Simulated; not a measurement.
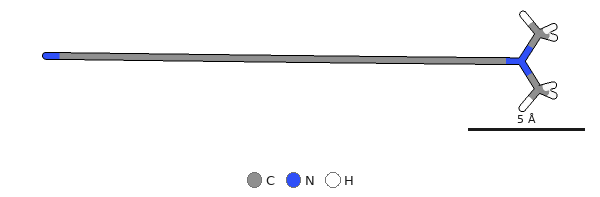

The structure (stick view, seen at a tilt). Bond lengths as drawn: C–C 1.25 to 1.36 Å, C–H 1.10 to 1.11 Å and C–N 1.18 to 1.46 Å.

## Single-point calculation, with input and output: C17H6N2

C17H6N2, computed with RKS PBE0-D4/def2-TZVP.

The geometry comes from this level: PBE-D4/def2-SVP.

The input
```yaml
crystal:
  periodic: [false, false, false]
  atoms:
    - {symbol: C, position_ang: [-7.419471, 1.256791, 1.190424]}
    - {symbol: N, position_ang: [-6.657330, 1.128936, -0.051212]}
    - {symbol: C, position_ang: [-7.395181, 1.287271, -1.303951]}
    - {symbol: C, position_ang: [-5.362836, 0.901044, -0.041399]}
    - {symbol: C, position_ang: [-4.129356, 0.683079, -0.032038]}
    - {symbol: C, position_ang: [-2.813908, 0.455019, -0.022018]}
    - {symbol: C, position_ang: [-1.570510, 0.240356, -0.012494]}
    - {symbol: C, position_ang: [-0.262185, 0.015829, -0.002512]}
    - {symbol: C, position_ang: [0.984894, -0.196235, 0.007066]}
    - {symbol: C, position_ang: [2.291536, -0.416983, 0.017122]}
    - {symbol: C, position_ang: [3.539515, -0.626185, 0.026761]}
    - {symbol: C, position_ang: [4.847128, -0.843360, 0.036900]}
    - {symbol: C, position_ang: [6.094231, -1.049156, 0.046614]}
    - {symbol: C, position_ang: [7.405249, -1.264286, 0.056813]}
    - {symbol: C, position_ang: [8.648663, -1.467881, 0.066522]}
    - {symbol: C, position_ang: [9.967084, -1.682878, 0.076846]}
    - {symbol: C, position_ang: [11.201561, -1.883887, 0.086524]}
    - {symbol: C, position_ang: [12.542317, -2.101668, 0.097045]}
    - {symbol: N, position_ang: [13.711906, -2.291370, 0.106206]}
    - {symbol: H, position_ang: [-7.879122, 2.266423, 1.261194]}
    - {symbol: H, position_ang: [-6.747809, 1.105898, 2.054105]}
    - {symbol: H, position_ang: [-8.230607, 0.497836, 1.225325]}
    - {symbol: H, position_ang: [-8.205235, 0.529674, -1.373167]}
    - {symbol: H, position_ang: [-7.853569, 2.298338, -1.358906]}
    - {symbol: H, position_ang: [-6.706957, 1.157398, -2.157763]}
basis:
  gaussian: {orbitals: def2-TZVP, fitting: {mean_field: def2-universal-jkfit}, initial_orbitals: start.molden}
hamiltonian: {xc: pbe0, dispersion: d4}
scf: {omitted_lower_state_checks: [starts]}
output: {orbitals: {seedname: orbitals}}
```

Launch command:
```bash
dft run in.yaml --threads 8 --pin off --events-out ev --progress --plain --max-ram 19148MiB
```

Output
```
Functional definition: PBE0
  name "PBE0"
  cite "Adamo & Barone, J. Chem. Phys. 110, 6158 (1999) doi:10.1063/1.478522"
  cite "Perdew, Burke & Ernzerhof, Phys. Rev. Lett. 77, 3865 (1996) doi:10.1103/PhysRevLett.77.3865"
  parent pbe
  parameter a = 0.25
  parameter kappa = 0.804
  parameter beta = 0.06672455060314922
  exchange = (1 - a)*pbe_x(kappa = kappa, mu = beta*pi^2/3) + a*exact_x
  correlation = pbe_c(beta = beta)
these checks for a lower state are left out or cut short: starts
1537 factors; integrals over basis functions are off by at most 4.3e-1 eV
mean field evaluation 1: about -20664.5270 eV, gradient 2.4e2 eV
mean field evaluation 2: about -20676.0311 eV, gradient 9.0e0 eV
mean field evaluation 4: about -20676.2263 eV, gradient 3.3e-1 eV
mean field evaluation 8: about -20676.2280 eV, gradient 2.0e-5 eV
mean field -20676.22798755 eV, -759.8373636916 hartree, gradient 2.0e-5 eV, S^2 0.000000; 0 other end points of the search recorded, 0 dependent functions left out
reference -20676.22805300 eV, -759.8373660969 hartree; 61, 61 occupied and 564, 564 virtual orbitals, 1537 factors
Total energy: -20676.76870837 eV, -759.8572348152 hartree
Checks for a lower state left out: starts
```

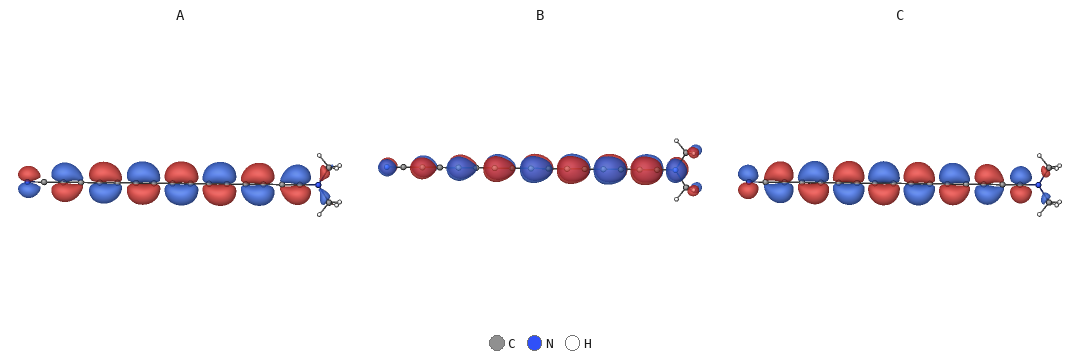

Three frontier orbitals at ±0.06 Å⁻³ᐟ² (red and blue are the two phases). A is the HOMO−1 (−6.45 eV). It is spread over the whole molecule. B is the HOMO (−6.00 eV). It is spread over the whole molecule. C is the LUMO (−3.63 eV). It is spread over the whole molecule. The HOMO–LUMO gap is 2.37 eV between the orbital energies.

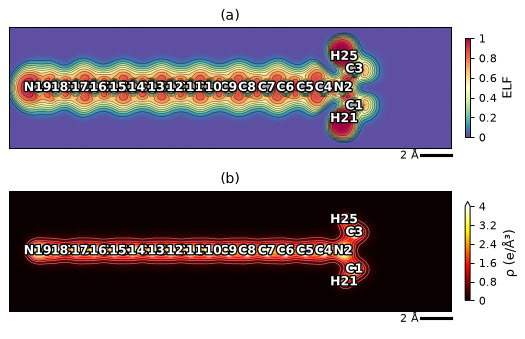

(a) ELF; (b) total electron density on the plane of atoms C3, N2 and C4. Grey discs, where drawn, cover atomic cores. The section cuts through C, N and H sites. C–N (1.18 Å): ρ at the midpoint is about 3.4 e/Å³; the ELF peaks at about 0.85 between the atoms (a double or triple bond). C–C (1.25 Å): ρ at the midpoint is about 2.6 e/Å³; the ELF peaks at about 0.90 between the atoms (a multiple bond by its length, whose ELF region spreads away from the axis). C–H (1.10 Å): ρ is about 2 e/Å³ halfway; the ELF climbs to about 1 towards the hydrogen, as it does in any bond to H; a covalent bond by its length. C–N (1.31 Å): ρ at the midpoint is about 2.5 e/Å³; the ELF peaks at about 0.95 between the atoms (a multiple bond by its length, whose ELF region spreads away from the axis). C–C (1.33 Å): ρ at the midpoint is about 2.3 e/Å³; the ELF peaks at about 0.95 between the atoms; a multiple bond by its length, whose ELF region spreads away from the axis.

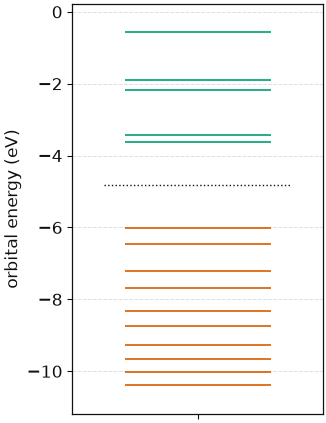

Orbital energies near the frontier; the dotted line parts filled from empty levels, and levels within 0.02 eV of each other stand side by side. Highest filled −6.00 eV, lowest empty −3.63 eV, 2.37 eV apart.

Results in brief

| quantity | value |
| --- | --- |
| outcome | converged |
| total energy | −20676.7687 eV |
| mean-field energy | −20676.2281 eV |
| dispersion energy | −0.5407 eV |
| SCF solution under orbital rotations | stable |
| HOMO | −6.00 eV |
| LUMO | −3.63 eV |
| hardware | 8 threads of Arm Neoverse V1, 23 GiB of memory available, shared host |
| wall time | 17 s (CPU time 2.1 min) |
| peak memory | 2.1 GiB |
